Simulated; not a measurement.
# Valence photoemission of 1T-CdI₂ trilayer: which shell makes which peak

1T-CdI₂ trilayer; a = 4.244 Å in the plane. Calculated with the PBE functional (a plane-wave cutoff of 420 eV and 6 × 6 × 1 k-points). Each shell's density of states is weighted with its atomic cross section and its angular factor (unpolarised light, analyser at 90°) and broadened (Gaussian of 0.6 eV, Lorentzian of 0.05 eV growing by 0.03 eV per eV of depth). Atoms further below the surface count less.

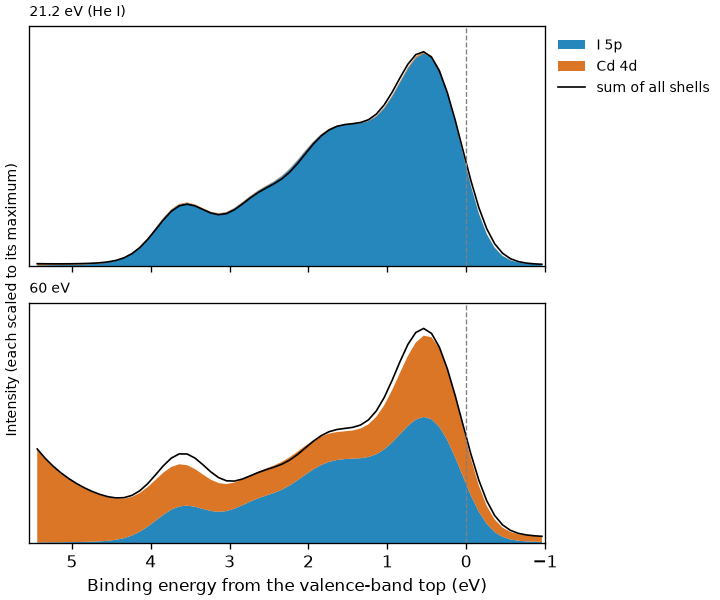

At 21.2 eV the plotted intensity is I 5p alone. At 60 eV the plotted intensity is a mix of I 5p (51 %) and Cd 4d (46 %). The share of Cd 4d grows the most on going to the higher photon energy. Other strong lines lie outside the plot: Cd 4d at 7.4 eV and I 5s at 11.4 eV (with 60 eV photons). Measured levels of such inner shells lie deeper. Spin–orbit coupling, left out here, splits the Cd 4d line. With the lifetime broadening chosen here, their tails reach into the plot and count in the shares.

Measured spectra hold satellites and a background too, and their peaks are shifted by self-energy effects. Spin–orbit coupling is left out; with I it would split and shift some states.

Cost of the run (SCF, states at listed k-points and DOS, PBE, CdI2, 9 atoms, k-mesh 6×6×1, cutoff 420 eV): 34 s of wall time on 4 threads of Arm Neoverse V2, shared host.
